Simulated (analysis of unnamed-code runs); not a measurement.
# Gap states of V_Cl in a monolayer of PdCl₂

A Cl vacancy (V_Cl) in a single layer of PdCl₂, cut from the P2₁/c crystal, in a cell of 36 atoms before the defect (PBE). Dots mark filled levels, one electron each.

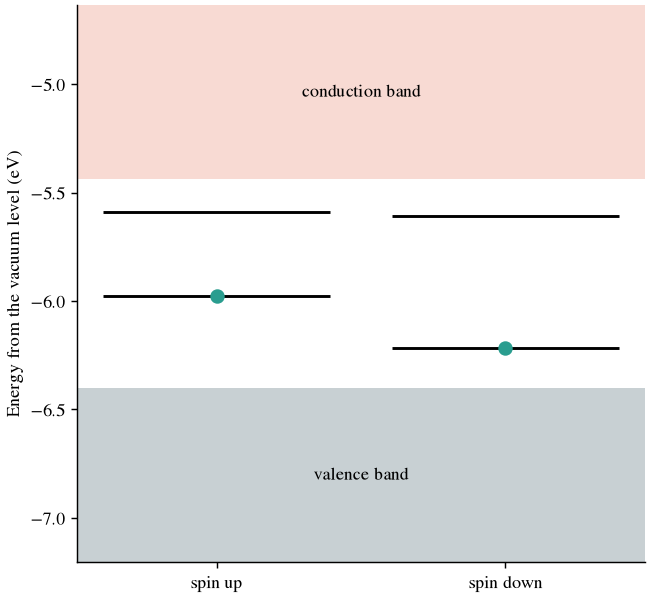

The host's gap runs from 6.40 to 5.44 eV below the vacuum, so it is 0.97 eV wide. PBE makes the gap too small as a rule. More than 0.15 eV from its edges the defect has two filled levels, 0.18 eV (spin down) and 0.42 eV (spin up) above the valence edge, and two empty ones, 0.80 eV (spin down) and 0.82 eV (spin up) above the valence edge. With a total moment of 1 μB the two spins have different levels. The neutral defect costs 2.26 eV under Cl-rich and 1.46 eV under Pd-rich conditions. Only a total moment of 1 μB was run, so a state with another moment may lie lower. One more level (one empty) lies closer to the band edges and is left out, since in such a cell it can't be told from the host's. The layer was cut from the bulk crystal; whether it can stand alone isn't tested. These are one-particle levels of the neutral defect at the zone centre; they show where charge could go, not at which Fermi level the charge changes.

Values given without a source come from calculations.

Measured cost of this study's runs, whether or not they are used above (cutoff 420 eV), all on 4 threads of Arm Neoverse V2, shared host:

| run | level | formula | atoms | k-mesh | wall time |
| --- | --- | --- | --- | --- | --- |
| cell relaxation | PBE | PdCl2 | 6 | 5×8×1 | 1.7 min |
| SCF | PBE | PdCl2 | 36 | 1×1×1 | 7.4 s |
| relaxation of atoms | PBE | PdCl2 | 36 | 1×1×1 | 40 s |
| SCF and bands | PBE | PdCl2 | 6 | 2×3×1 | 14 s |
| relaxation of atoms | PBE, spin-polarised | Pd12Cl23 | 35 | 1×1×1 | 8 min |
| SCF and DOS | PBE, spin-polarised | Pd12Cl23 | 35 | 1×1×1 | 2.4 min |
